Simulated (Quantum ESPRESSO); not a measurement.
# CaF₂: infrared lines

Fluorite (CaF₂), cubic, space group Fm3̄m (No. 225); a = 5.504 Å. The modes were computed with PBE in Quantum ESPRESSO (a plane-wave cutoff of 1252 eV and 8 × 8 × 8 k-points), at the computed lattice constants. Each line is drawn with a width of 8 cm⁻¹, chosen for the plot; the lines are those of transverse modes, and the longitudinal ones of polar modes lie higher.

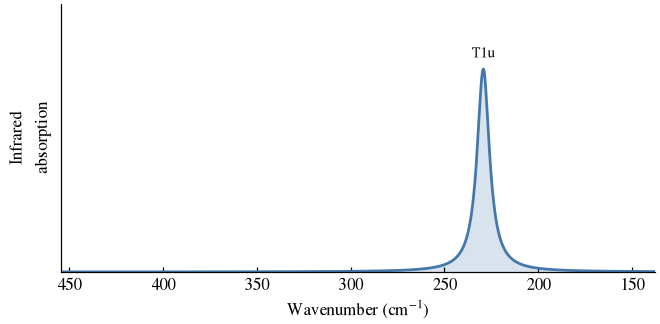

## Exercises

1. At which wavenumber is the strongest infrared line?
2. How many lines does the infrared spectrum show, counting those above 3 % of the strongest?

## Answers

1. 229.3 cm⁻¹.
2. One, although there are 6 optical modes at the zone centre.

| frequency (cm⁻¹) | modes | symmetry | infrared (strongest = 100) |
| --- | --- | --- | --- |
| 229.3 | 3 | T1u | 100 |
| 306.5 | 3 | T2g | 0 |

Wall times in the study that this comes from, which may hold more runs than are used here (PBE, CaF2, 3 atoms, k-mesh 8×8×8, cutoff 92 Ry), on shared hosts:

| program | run | hardware | wall time |
| --- | --- | --- | --- |
| Quantum ESPRESSO's pw.x | SCF | 4 MPI ranks of Intel Xeon 6975P-C (Granite Rapids) | 8.5 s |
| Quantum ESPRESSO's ph.x | phonons by linear response | 4 MPI ranks of Intel Xeon 6975P-C (Granite Rapids) | 2.6 min |
| Quantum ESPRESSO's dynmat.x | zone-centre modes, IR and Raman | 1 thread of Intel Xeon 6975P-C (Granite Rapids) | 0.58 s |

Each time is that of one step. Some steps read the files of earlier runs, which need not all be listed here.

[This study's Quantum ESPRESSO runs used version 7.5.]
